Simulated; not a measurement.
# Which axis? Three views of ZrGeTe

ZrGeTe, tetragonal, space group P4/nmm (No. 129), with a = 3.831 Å and c = 8.625 Å. This is the relaxed structure, by PBEsol.

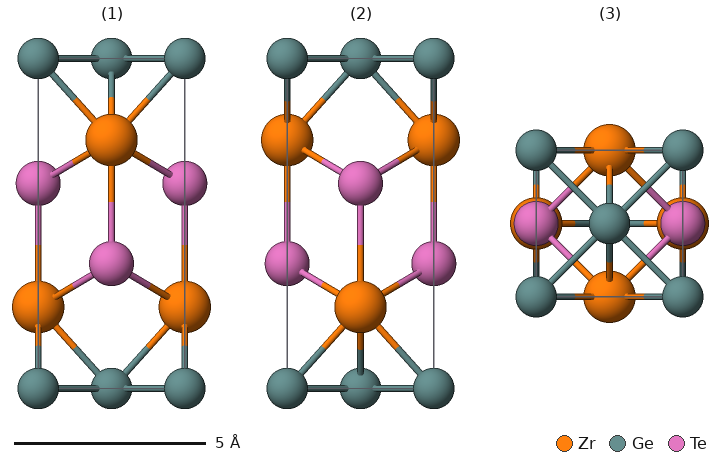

## Exercises

1. Which panel looks down c?

## Answers

1. Panel (3). Down c the outline of a tetragonal cell is a square, 3.83 Å on a side. The other two show rectangles of 3.83 by 8.62 Å.

Atoms that lie behind one another merge in such a view: the 18 balls drawn show at 12 places down a, 12 places down b and 9 places down c.

The run (cell relaxation, PBEsol, ZrGeTe, 6 atoms, k-mesh 8×8×4, cutoff 420 eV) took 20 s on 8 threads of Arm Neoverse V1, shared host.
